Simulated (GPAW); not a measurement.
Two runs for the P K edge of atom 1 in LiPF6 (R-3). Run A: GPAW, LDA, full core hole (charged cell), 8-atom cell with 4.8 Å between holes, 7×7×7 k points, dipole transitions, Gaussian full width 0.9 eV up to 4 eV, rising linearly to 3.5 eV at 25 eV. Run B differs in one choice.

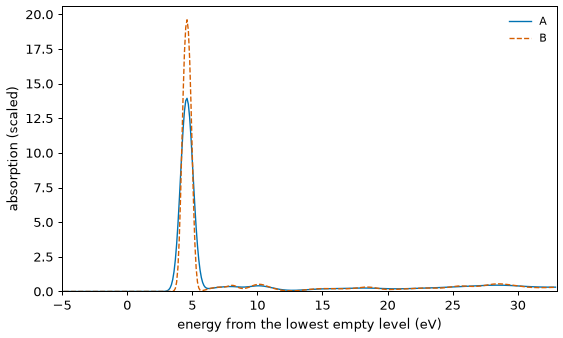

Energy from the lowest empty level; intensity scaled to a mean of 1 over the first 20 eV.

Question: What was changed?
a) the broadening
b) the k mesh of the field
c) the plane-wave cutoff
d) the volume of the cell

(a): run B changes the broadening from Gaussian full width 0.9 eV up to 4 eV, rising linearly to 3.5 eV at 25 eV to Gaussian full width 0.5 eV up to 4 eV, rising linearly to 1.5 eV at 25 eV. Against the first run the r.m.s. difference is 35 %. The highest intensity below 16 eV goes from 4.6 eV (13.94) to 4.6 eV (19.61). Other settings could leave a like mark; this is the one that was changed.

Wall times of the underlying runs (GPAW, LDA, LiPF6, 8 atoms, cutoff 500 eV), all on 4 MPI ranks of AMD EPYC 9R14 (Zen 4), shared host:

| run | k-mesh | spectrum's k-mesh | empty bands | core hole | runs | wall time |
| --- | --- | --- | --- | --- | --- | --- |
| SCF | 6×6×6 | – | – | – | 1 | 27 s |
| core-level spectrum | 5×5×5 | 7×7×7 | 53 | FCH | 2 | 57 to 58 s each |

[Hosts, paths, dates, database ids (printed as entryN), source tags and the programs' standing remarks are cut or masked in the printed files.]

[Lists of maxima count a maximum above −3 eV only where it reaches 4 % of the highest in the window and stands out from its surroundings by 2 % of it (1.5 % where it reaches 55 %); shoulders and weaker maxima are passed over, and of the rest the first, up to two pre-edge ones and the few strongest are named.]
